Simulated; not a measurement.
**Ni_Si in SiC (P6_3mc), charge 0**

How does the lattice of SiC (P6_3mc) respond to Ni_Si at charge 0, and which states lie at the filling edge? The model is a cell of 108 host atoms with 1 Si taken out and 1 Ni put in.

Calculated with an electronic-structure code; plane-wave PAW DFT, r2SCAN; relaxation and single points of a defect supercell.

## Step 1: The structure

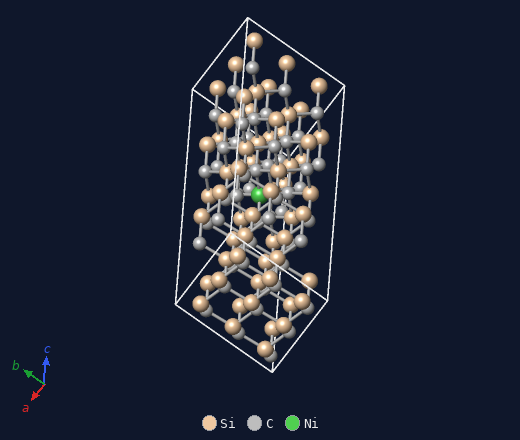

The starting structure, seen from a free direction (silicon light orange, carbon light grey, nickel green). Some periodic images of atoms are drawn too.

The cell holds 108 atoms: 53 Si, 54 C and 1 Ni. Cell: a = 9.236 Å, b = 9.236 Å, c = 15.108 Å, α = 90.0°, β = 90.0°, γ = 120.0°. It derives from SiC (space group P6_3mc). Nearest the centre at fractional (0.667, 0.667, 0.500): Ni101 at 0.00 Å, C71 at 1.89 Å, C107 at 1.89 Å, C59 at 1.89 Å, C104 at 1.89 Å, Si77 at 3.08 Å, Si53 at 3.08 Å, Si5 at 3.08 Å.

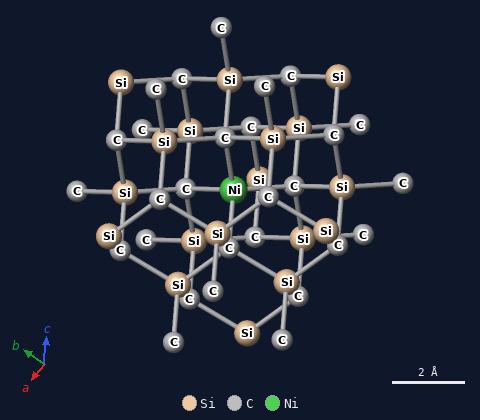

The atoms within 5 Å of the centre.

Screening for the image-charge correction: ε∞ = (7.09, 7.09, 7.35), ε0 = (10.43, 10.43, 10.95), computed on the host (DFPT, PBEsol, on the r2SCAN cell), and a cell off the functional's own equilibrium shifts the ionic part.

The cell's shortest repeat is 9.2 Å.

Spin is on, and the cell's moment is fixed at 2 μB.

## Step 2: Geometry, r2SCAN

Random displacements of about 0.05 Å break the site symmetry at the start, so that the relaxation can reach a distorted minimum if there is one. Forces are taken at one point at (¼, ¼, ¼). The moment is locked at 2 μB to get this spin state; other moments, where tried, are runs of their own.

q0_M2.relax/input.yaml

```yaml
crystal:
  lattice:
    - [9.23599493, 0.0, 0.0]
    - [-4.61799746, 7.99860624, 0.0]
    - [0.0, 0.0, 15.1078644]
  atoms:
    - { symbol: Si, position: [0.11111111, 0.22222222, 0.8329854] }
    - { symbol: Si, position: [0.22222222, 0.11111111, 0.3329854] }
[... 2 atom lines left out ...]
    - { symbol: Si, position: [0.0, 0.0, 0.49972248] }
[... 2 atom lines left out ...]
    - { symbol: C, position: [0.0, 0.0, 0.37436694] }
[... 2 atom lines left out ...]
    - { symbol: C, position: [0.22222222, 0.11111111, 0.54152848] }
[... 2 atom lines left out ...]
    - { symbol: Si, position: [0.22222222, 0.44444444, 0.3329854] }
    - { symbol: Si, position: [0.22222222, 0.44444444, 0.66650102] }
[... 7 atom lines left out ...]
    - { symbol: C, position: [0.22222222, 0.44444444, 0.54152848] }
[... 5 atom lines left out ...]
    - { symbol: Si, position: [0.0, 0.66666667, 0.49972248] }
[... 2 atom lines left out ...]
    - { symbol: C, position: [0.0, 0.66666667, 0.37436694] }
    - { symbol: C, position: [0.11111111, 0.88888889, 0.70799668] }
[... 1 atom line left out ...]
    - { symbol: C, position: [0.22222222, 0.77777778, 0.54152848] }
[... 5 atom lines left out ...]
    - { symbol: Si, position: [0.33333333, 0.0, 0.49972248] }
[... 3 atom lines left out ...]
    - { symbol: C, position: [0.44444444, 0.22222222, 0.70799668] }
[... 1 atom line left out ...]
    - { symbol: C, position: [0.55555556, 0.11111111, 0.54152848] }
[... 2 atom lines left out ...]
    - { symbol: Si, position: [0.55555556, 0.44444444, 0.3329854] }
    - { symbol: Si, position: [0.55555556, 0.44444444, 0.66650102] }
[... 1 atom line left out ...]
    - { symbol: Si, position: [0.33333333, 0.33333333, 0.49972248] }
[... 2 atom lines left out ...]
    - { symbol: C, position: [0.33333333, 0.33333333, 0.37436694] }
    - { symbol: C, position: [0.44444444, 0.55555556, 0.70799668] }
    - { symbol: C, position: [0.55555556, 0.44444444, 0.20799668] }
    - { symbol: C, position: [0.55555556, 0.44444444, 0.54152848] }
[... 2 atom lines left out ...]
    - { symbol: Si, position: [0.55555556, 0.77777778, 0.3329854] }
    - { symbol: Si, position: [0.55555556, 0.77777778, 0.66650102] }
[... 1 atom line left out ...]
    - { symbol: Si, position: [0.33333333, 0.66666667, 0.49972248] }
[... 2 atom lines left out ...]
    - { symbol: C, position: [0.33333333, 0.66666667, 0.37436694] }
    - { symbol: C, position: [0.44444444, 0.88888889, 0.70799668] }
    - { symbol: C, position: [0.55555556, 0.77777778, 0.20799668] }
    - { symbol: C, position: [0.55555556, 0.77777778, 0.54152848] }
[... 2 atom lines left out ...]
    - { symbol: Si, position: [0.88888889, 0.11111111, 0.3329854] }
    - { symbol: Si, position: [0.88888889, 0.11111111, 0.66650102] }
[... 1 atom line left out ...]
    - { symbol: Si, position: [0.66666667, 0.0, 0.49972248] }
[... 2 atom lines left out ...]
    - { symbol: C, position: [0.66666667, 0.0, 0.37436694] }
[... 2 atom lines left out ...]
    - { symbol: C, position: [0.88888889, 0.11111111, 0.54152848] }
[... 2 atom lines left out ...]
    - { symbol: Si, position: [0.88888889, 0.44444444, 0.3329854] }
    - { symbol: Si, position: [0.88888889, 0.44444444, 0.66650102] }
[... 1 atom line left out ...]
    - { symbol: Si, position: [0.66666667, 0.33333333, 0.49972248] }
[... 2 atom lines left out ...]
    - { symbol: C, position: [0.66666667, 0.33333333, 0.37436694] }
    - { symbol: C, position: [0.77777778, 0.55555556, 0.70799668] }
[... 1 atom line left out ...]
    - { symbol: C, position: [0.88888889, 0.44444444, 0.54152848] }
[... 2 atom lines left out ...]
    - { symbol: Si, position: [0.88888889, 0.77777778, 0.3329854] }
    - { symbol: Si, position: [0.88888889, 0.77777778, 0.66650102] }
[... 1 atom line left out ...]
    - { symbol: Ni, position: [0.66666667, 0.66666667, 0.49972248] }
[... 2 atom lines left out ...]
    - { symbol: C, position: [0.66666667, 0.66666667, 0.37436694] }
    - { symbol: C, position: [0.77777778, 0.88888889, 0.70799668] }
    - { symbol: C, position: [0.88888889, 0.77777778, 0.20799668] }
    - { symbol: C, position: [0.88888889, 0.77777778, 0.54152848] }
    - { symbol: C, position: [0.77777778, 0.88888889, 0.04152848] }
  host:
    repeats: [3, 3, 1]
    atoms:
      - { symbol: Si, position: [0.33333333, 0.66666667, 0.8329854] }
      - { symbol: Si, position: [0.66666667, 0.33333333, 0.3329854] }
      # ... 10 more atoms of the perfect host
basis:
  ecutwfc: 500
  xc_grid: 2
hamiltonian:
  xc: r2scan
  pseudopotentials: { kind: paw, paw: { folder: soft_1 } }
kpoints:
  mp_grid: { grid: [1, 1, 1], shift: [0.25, 0.25, 0.25] }
magnetization:
  spin_polarized: true
  initial_magnetization: 2
  spin_locking: { lock_magnetization: hard }
scf:
  occupations: { method: fixed }
  max_iter: 100
output:
  forces: true
  charged_corrections:
    epsilon: [7.09, 7.09, 7.35]
    static_epsilon: [10.43, 10.43, 10.95]
    defect_position: [0.666667, 0.666667, 0.499722]
relax:
  f_tol: 0.02
  max_steps: 80
  random_displacement: { amplitude: 0.05, seed: 196 }
checkpoint:
  write: "../q0_M2.relax.run"
  compress: false
  write_wavefunctions: true
  write_every: 100000
```

Launch:

```
$ dft run input.yaml --threads 4 --pin off --max-ram 15073MiB --backend cpu --events-out ev --progress --plain --runs-dir out
```

Numbers of over 12 decimals in the logs are rounded to 6 here.

What it wrote:

```text
[... repeated set-up lines and file paths are left out, and long positions are rounded to six places ...]
Warning: This run holds its total moment fixed (magnetization.spin_locking.lock_magnetization: hard) and mixes its density by anderson or broyden (scf.mixing.algorithm, typed or taken by auto). [...]
Engine: dft, x86_64-unknown-linux-gnu
Pseudopotentials: kind: paw
Pseudopotential: Si, paw, valence charge 4, recommended cutoff 500 eV (meta_gga), soft_1/Si.paw
Pseudopotential: C, paw, valence charge 4, recommended cutoff 500 eV (meta_gga), soft_1/C.paw
Pseudopotential: Ni, paw, valence charge 18, recommended cutoff 500 eV (meta_gga), soft_1/Ni.paw
Functional definition: r2SCAN
  parameter k0 = 0.174
  parameter k1 = 0.065
  parameter a1 = 4.9479
  exchange = r2scan_x(k0 = k0, k1 = k1, a1 = a1)
  correlation = r2scan_c
Crystal: 108 atoms, lattice volume = 1116.095 Å³
Basis set: ecut = 500 eV, 28399 PW (Γ), exchange–correlation on 144×144×240 points (8 copies of the dense FFT grid, shifted against one another)
Bands: 332, of which v1, the nominal top of the filled ones, is band 223 counted from 1 (222 counted from 0)
Symmetry: 1 space group operations
k-points: 1
Non-local potential: Si, projectors of the file, l = 0: 2, l = 1: 2, l = 2: 1
Non-local potential: C, projectors of the file, l = 0: 2, l = 1: 2, l = 2: 1
Non-local potential: Ni, projectors of the file, l = 0: 3, l = 1: 2, l = 2: 3, l = 3: 1
PAW form: soft (Blöchl's): semilocal exchange-correlation on the pseudo side does not see the compensation charge
PAW frozen core: Si, regenerated for the run's functional (the file was generated under x = pbe(κ = 0.804, μ = 0.219515), c = pbe(β = 0.066725))
PAW frozen core: C, regenerated for the run's functional (the file was generated under x = pbe(κ = 0.804, μ = 0.219515), c = pbe(β = 0.066725))
PAW frozen core: Ni, regenerated for the run's functional (the file was generated under x = pbe(κ = 0.804, μ = 0.219515), c = pbe(β = 0.066725))
PAW one-centre angular grid: Si, 302 points (default); XC on 160 Gauss nodes
PAW one-centre angular grid: C, 302 points (default); XC on 219 of its mesh's 2255 points in the sphere
PAW one-centre angular grid: Ni, 590 points (default); XC on 160 Gauss nodes
Initial density: superposition of atomic densities (chi_scale 0.1, normalization cell)
Starting moments: Σ|m| = 2 μB on 108 of 108 sites
Initial wavefunctions: pseudopotential atomic-orbital guess
Functional: x = r2scan, c = r2scan; τ floored in thin density (d = 2e-4 eV/Å³)
SCF iter   1: F=—  HF=-53405.265682 eV  |F-HF|=—  |Δ(HF+E_count)|=         —  Δρ=7.54e-2 (↑7.21e-2 ↓7.54e-2)  dr2=2.86e2  dr2_τ=7.45e0  dr2_m=2.31e0  M=2.000 μB ∫|m|=2.036 μB  β_m=1.20  ethr=3.10e-3  ⟨swp⟩=5.0  Hψ=2260  notcnv=0  defer=210
preconditioner: auto → Resta (q_TF=auto, 2.342 Å⁻¹)  ε∞=3.9  [insulator: Δε(μ)=0.127 eV  Ē_g=13.622 eV  n_scr=244 (ndim 8)  ℏωp=23.3 eV  f_vac=0.000  ε∞_Penn≈3.9]
spin=Collinear: Resta preconditioning applied to the charge; magnetization (m = ρ↑ − ρ↓) channel mixes plain (no charge-response kernel on spin).
SCF iter   2: F=—  HF=-53349.432947 eV  |F-HF|=—  |Δ(HF+E_count)|=    5.58e1  Δρ=4.60e-2 (↑4.20e-2 ↓4.60e-2)  dr2=9.69e1  dr2_τ=4.15e-1  dr2_m=6.73e-1  M=2.000 μB ∫|m|=2.087 μB  β_m=1.20  ethr=3.10e-3  ⟨swp⟩=3.0  Hψ=1141  notcnv=0  defer=212  κ⁻¹=1.0e0(r=1)
SCF iter   3: F=—  HF=-53335.458801 eV  |F-HF|=—  |Δ(HF+E_count)|=    1.40e1  Δρ=4.61e-2 (↑2.47e-2 ↓4.61e-2)  dr2=4.30e1  dr2_τ=7.90e-2  dr2_m=1.99e0  M=2.000 μB ∫|m|=2.192 μB  β_m=1.20  ethr=3.10e-3  ⟨swp⟩=4.0  Hψ=1051  notcnv=0  defer=212  κ⁻¹=8.0e-1(r=2)
SCF iter   4: F=—  HF=-53333.297141 eV  |F-HF|=—  |Δ(HF+E_count)|=    2.16e0  Δρ=1.53e-2 (↑1.53e-2 ↓1.37e-2)  dr2=6.18e0  dr2_τ=2.56e-2  dr2_m=3.37e-2  M=2.000 μB ∫|m|=2.162 μB  β_m=1.20  ethr=3.10e-3  ⟨swp⟩=3.0  Hψ=1143  notcnv=0  defer=205  κ⁻¹=3.9e-2(r=3)
SCF iter   5: F=—  HF=-53333.667901 eV  |F-HF|=—  |Δ(HF+E_count)|=   3.71e-1  Δρ=9.08e-3 (↑9.08e-3 ↓9.07e-3)  dr2=2.09e0  dr2_τ=1.16e-2  dr2_m=8.88e-4  M=2.000 μB ∫|m|=2.161 μB  β_m=1.20  ethr=1.39e-3  ⟨swp⟩=2.5  Hψ=689  notcnv=0  defer=212  κ⁻¹=4.5e-3(r=4)
SCF iter   6: F=—  HF=-53334.055869 eV  |F-HF|=—  |Δ(HF+E_count)|=   3.88e-1  Δρ=2.21e-3 (↑2.21e-3 ↓2.21e-3)  dr2=1.45e-1  dr2_τ=1.19e-3  dr2_m=8.43e-4  M=2.000 μB ∫|m|=2.169 μB  β_m=1.20  ethr=4.68e-4  ⟨swp⟩=2.5  Hψ=632  notcnv=0  defer=212  κ⁻¹=1.0e-3(r=5)
SCF iter   7: F=—  HF=-53334.109885 eV  |F-HF|=—  |Δ(HF+E_count)|=   5.40e-2  Δρ=8.48e-4 (↑7.48e-4 ↓8.48e-4)  dr2=1.74e-2  dr2_τ=1.32e-4  dr2_m=1.57e-4  M=2.000 μB ∫|m|=2.164 μB  β_m=1.20  ethr=3.26e-5  ⟨swp⟩=2.0  Hψ=910  notcnv=0  defer=214  κ⁻¹=4.6e-5(r=6)
SCF iter   8: F=—  HF=-53334.117646 eV  |F-HF|=—  |Δ(HF+E_count)|=   7.76e-3  Δρ=7.13e-4 (↑4.36e-4 ↓7.13e-4)  dr2=7.99e-3  dr2_τ=4.99e-5  dr2_m=7.31e-4  M=2.000 μB ∫|m|=2.169 μB  β_m=1.20  ethr=3.90e-6  ⟨swp⟩=3.0  Hψ=911  notcnv=0  defer=214  κ⁻¹=1.3e-5(r=7)
SCF iter   9: F=—  HF=-53334.119559 eV  |F-HF|=—  |Δ(HF+E_count)|=   1.91e-3  Δρ=2.12e-4 (↑1.83e-4 ↓2.12e-4)  dr2=1.05e-3  dr2_τ=8.74e-6  dr2_m=2.04e-5  M=2.000 μB ∫|m|=2.171 μB  β_m=1.20  ethr=1.79e-6  ⟨swp⟩=2.0  Hψ=1113  notcnv=0  defer=214  κ⁻¹=4.0e-6(r=8)
[...]
relax step   4: F+E_penalty+E_count = -53337.80321533 eV  Δ(F+E_penalty+E_count) = +3.228e-3 eV  max|allowed force component| = 4.978e-1 eV/Å  Δτ_max = 0.0703 Å  (8 SCF iters, dr2 threshold 2.65e-5 eV, rejected (line search))
relax step   5: F+E_penalty+E_count = -53337.84136159 eV  Δ(F+E_penalty+E_count) = -3.492e-2 eV  max|allowed force component| = 8.852e-2 eV/Å  Δτ_max = 0.0342 Å  (11 SCF iters, accepted)
relax step   6: F+E_penalty+E_count = -53337.84181125 eV  Δ(F+E_penalty+E_count) = -4.497e-4 eV  max|allowed force component| = 1.522e-2 eV/Å  Δτ_max = 0.0052 Å  (7 SCF iters, dr2 threshold 4.90e-7 eV, accepted)
[...]
relax step   7: F+E_penalty+E_count = -53337.84181136 eV  Δ(F+E_penalty+E_count) = -1.104e-7 eV  max|allowed force component| = 1.548e-2 eV/Å  Δτ_max = 0.0000 Å  (4 SCF iters, accepted)
NSCF: frozen V_eff on 1 k-points
the band table was solved once a step of the walk had ended and its energy, with any forces and stress, was formed, with the checks that follow a solve (3452 applications of the Hamiltonian). They found nothing against the state; [...]
iter 1 solved again at ethr=4.12e-12 eV; its pass at ethr=3.10e-3 eV (dr2=1.84e-8 eV) is discarded
SCF iter   1: F=—  HF=-53337.841811 eV  |F-HF|=—  |Δ(HF+E_count)|=         —  Δρ=9.49e-7 (↑9.49e-7 ↓9.40e-7)  dr2=1.84e-8  dr2_τ=2.38e-10  dr2_m=1.19e-9  M=2.000 μB ∫|m|=2.168 μB  β_m=1.20  ethr=4.12e-12  ⟨swp⟩=2.0  Hψ=1846  notcnv=0
SCF iter   2: F=-53337.841811 eV  HF=-53337.841811 eV  |F-HF|=1.42e-8  |Δ(HF+E_count)|=   1.13e-8  Δρ=7.43e-7 (↑7.43e-7 ↓6.95e-7)  dr2=1.08e-8  dr2_τ=1.03e-10  dr2_m=3.30e-10  M=2.000 μB ∫|m|=2.168 μB  ethr=4.12e-12  ⟨swp⟩=3.0  Hψ=1449  notcnv=0
SCF 8 converged in 2 iterations: F = -53337.841811 eV  dr2 = 1.08e-8
NSCF: frozen V_eff on 1 k-points
the band table was solved once a step of the walk had ended and its energy, with any forces and stress, was formed, with the checks that follow a solve (2141 applications of the Hamiltonian). They found nothing against the state; [...]
SCF converged after 2 iterations
Stability not checked: this state was not tested for a lower state beside it, because the mixer in use, unlike msr1, does not test its closes by its own steps (another_mixer; see scf.mixing.algorithm and scf.lower_state_search)
Magnetization: 2.0000 μB (224.0000 up, 222.0000 down)
Absolute magnetization: 2.1700 μB (∫|ρ↑−ρ↓|, with the PAW one-centre terms)
Spin contamination: 0.0389 ħ² per cell (⟨S²⟩ above its minimum at these occupations)
Per-site moments (μB) at R_I (Å): [(2.129277008148961e-5, 0.776175), (-0.000354008, 0.776507), (-0.000338567, 0.776801), [... 105 left out ...]
Free energy (F): -53337.841811 eV
Harris-Foulkes:  -53337.841811 eV  (|F-HF|=1.42e-8)
Internal energy: -53337.841811 eV  (E = F + TS)
E sigma→0 (E₀):  -53337.841811 eV
Fermi energy:    9.814969 (↑ 9.814969, ↓ 9.106912) eV
--- Per-component energies (eV) ---
  E_band       = 898.750420
  E_kinetic    = 7496.944832
  E_local      = -10742.016512  (includes V_loc(G=0)·N_el)
  E_nonlocal   = 2245.380334
  E_hartree    = 4593.212289
  E_xc         = -5531.163768
  E_vxc        = -6467.432648  (∫ρ·V_xc dr)
  E_paw        = -34621.397537  (= ΣΔE_a)
  E_vpaw       = -1125.060726  (= ΣTr[D̂ρ^β])
  E_aug_tail   = 0.001286  (compensation charges beyond the density's cutoff)
  E_vtau       = 304.508106  (kinetic-family band-sum trace: ∫τ·v_τ [+ j·A + Jᵃ·Aᵃ] dr)
  E_ewald      = -16773.113923
  E_core_change = -5.688811  (= ΣΔE_core)
  E_smearing   = -0.000000  (= −TS)
  E_closure    = 0.000000  (closes the sum)
  Σ components = -53337.841811   (vs F -53337.841811, Δ=0.00e0)
--- Forces (eV/Å), atoms counted from 1 ---
  atom   1  Si     0.00066061    -0.00030469    -0.00106267
  atom   2  Si    -0.00115040     0.00009088    -0.00263859
  [... 2 atoms left out ...]
  atom   5  Si     0.00334182    -0.00177165    -0.00268675
  [... 47 atoms left out ...]
  atom  53  Si     0.00130270     0.00018296    -0.00258343
  [... 5 atoms left out ...]
  atom  59  C     -0.00600075     0.00548017     0.00084954
  [... 5 atoms left out ...]
  atom  65  Si    -0.00204188     0.00003526    -0.00309347
  [... 5 atoms left out ...]
  atom  71  C      0.00327873    -0.00500292    -0.00326380
  [... 5 atoms left out ...]
  atom  77  Si     0.00166686     0.00184881    -0.00487911
  [... 11 atoms left out ...]
  atom  89  Si     0.00446490     0.00205219    -0.00520362
  [... 11 atoms left out ...]
  atom 101  Ni     0.00427260    -0.00410915     0.01467005
  [... 2 atoms left out ...]
  atom 104  C      0.00070925     0.00492058    -0.01339047
  [... 2 atoms left out ...]
  atom 107  C     -0.00439398     0.00005945    -0.00813370
  [... 1 atom left out ...]
  max |Σ_I F_I| component: 8.89e-2 eV/Å
--- Band table (eV) ---
  k-point 0 ↑: bands = ["-98.7728", "-57.6975", "-57.6298", "-57.5704", [... 324 left out ...] "18.1747", "18.2070", "18.2175", "18.2395"]
  k-point 0 ↓: bands = ["-97.0612", "-56.1572", "-56.0456", "-55.7043", [... 324 left out ...] "18.1836", "18.2198", "18.2286", "18.2551"]
--- Relaxed structure (7 steps of the walk, 6 accepted, 0 SCFs on fresh bases) ---
  F+E_penalty+E_count = -53337.84181136 eV   max|allowed force component| = 1.548e-2 eV/Å
  atoms:
    - { symbol: Si, position: [0.110600, 0.221450, 0.833169] }
    - { symbol: Si, position: [0.221317, 0.110714, 0.332763] }
    [... 2 atoms left out ...]
    - { symbol: Si, position: [-0.000153, 0.001297, 0.499448] }
    [... 47 atoms left out ...]
    - { symbol: Si, position: [0.330666, 0.332175, 0.499477] }
    [... 5 atoms left out ...]
    - { symbol: C, position: [0.547187, 0.437435, 0.542557] }
    [... 5 atoms left out ...]
    - { symbol: Si, position: [0.331530, 0.664216, 0.499816] }
    [... 5 atoms left out ...]
    - { symbol: C, position: [0.551657, 0.780230, 0.545556] }
    [... 5 atoms left out ...]
    - { symbol: Si, position: [0.667791, 0.000395, 0.499808] }
    [... 11 atoms left out ...]
    - { symbol: Si, position: [0.665501, 0.335070, 0.498879] }
    [... 11 atoms left out ...]
    - { symbol: Ni, position: [0.664848, 0.667140, 0.499522] }
    [... 2 atoms left out ...]
    - { symbol: C, position: [0.667645, 0.664376, 0.370471] }
    [... 2 atoms left out ...]
    - { symbol: C, position: [0.894562, 0.784840, 0.542512] }
    [... 1 atom left out ...]
```

It took 5.9 min on 4 threads of Intel Xeon 6975P-C (Granite Rapids), shared host; peak memory 5.5 GiB.

The steps of the relaxation:

```tsv
step	energy less that of the first step (eV)	largest force component (eV/Å)
1	0.0000	2.4935
2	-2.7249	1.3418
3	-3.6853	0.4674
4	-3.6820	0.4978
5	-3.7202	0.0885
6	-3.7206	0.0152
7	-3.7206	0.0155
```

Relaxation step 4 was tried and not accepted.

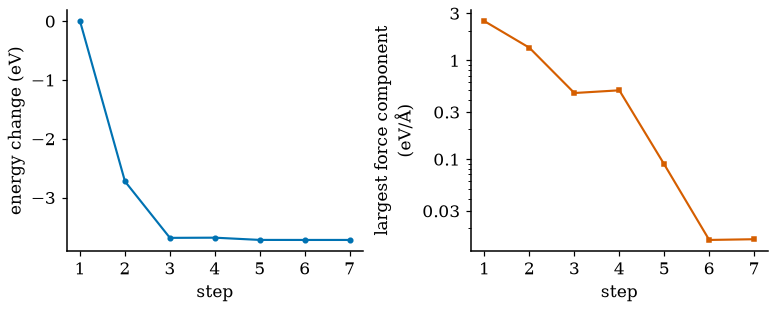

Energy and largest force along the relaxation.

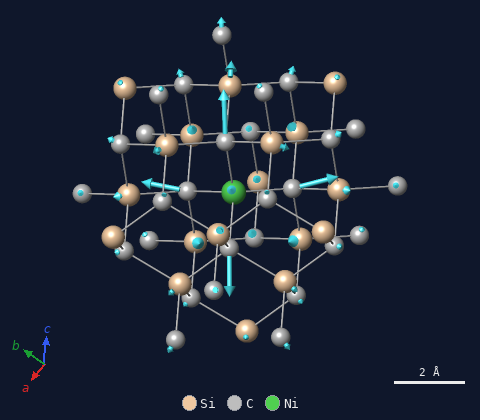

Displacements in the relaxation from the typed sites near the centre, exaggerated, the mean shift taken out; the longest in the cell stands for 0.08 Å.

The atoms that moved most (Å, from the sites as typed, ahead of the random displacement, the mean shift of all atoms taken out):

```tsv
atom	dx	dy	dz	length
C71	-0.042	0.023	0.058	0.075
C104	0.025	-0.015	-0.062	0.068
C59	-0.039	-0.052	0.013	0.067
C107	0.025	0.060	0.012	0.066
Si63	-0.004	0.002	0.029	0.030
Si29	-0.022	0.003	-0.016	0.027
Si89	-0.013	0.018	-0.016	0.027
Si51	-0.014	0.013	-0.002	0.020
```

The largest force component ends at 0.0155 eV/Å, within the tolerance of 0.02 eV/Å. The energy fell by 3.72 eV, counted from the randomly displaced start.

Neighbours of Ni101 at the end:

```tsv
atom	distance (Å)
C71	1.939
C107	1.949
C59	1.949
C104	1.950
Si62	3.056
Si77	3.064
Si65	3.065
Si29	3.070
Si89	3.070
Si99	3.084
Si51	3.084
Si53	3.090
Si5	3.090
Si50	3.093
Si98	3.093
Si63	3.106
```

(Continued in part 2 of 2.)

[Logs are printed without paths, hosts, clocks, repeated set-up lines and the standing remarks that a program may print on its own settings, such as how far it seeks lower states.]

[Hosts, paths, dates, database ids (printed as entryN), source tags and the programs' standing remarks are cut or masked in the printed files.]

[A defect's name tells the site on which it was built; relaxed atoms can leave that site.]

[For some hosts the program warned that the k-mesh of the response run may be too coarse for force constants and the static dielectric constant; such warnings are not shown here.]
